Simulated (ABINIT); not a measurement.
System: Li.

```xyz
2
Lattice="3.5093 0.0000 0.0000 0.0000 3.5093 0.0000 0.0000 0.0000 3.5093" Properties=species:S:1:pos:R:3 pbc="T T T"
Li    0.0000    0.0000    0.0000
Li    1.7547    1.7547    1.7547
```

Space group Im-3m.

Method: ABINIT Kohn-Sham DFT of a periodic cell, r2SCAN, JTH PAW PBE v2.0 in ABINIT 10.8.3.

What can the converged valence pseudo-density tell about the bonding?

Li–Li (3.04 Å): the density is about 0.05 e/Å³ at the midpoint.

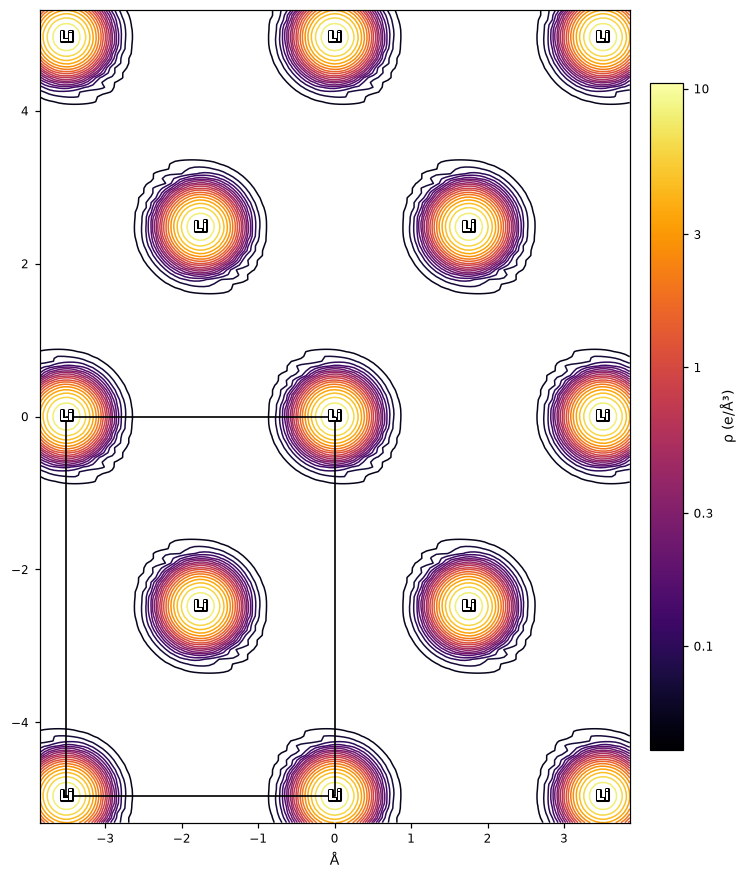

Computed valence pseudo-density on the (11̄0) plane of the conventional cell. 

In a PAW calculation such maps are meaningful between the atoms, not at the nuclei.

The r2SCAN single point behind this took 8.8 s on one thread of Arm Neoverse V1. Launch command: `abinit run.abi > log 2>&1`. The host was shared with other jobs, which can slow a run.
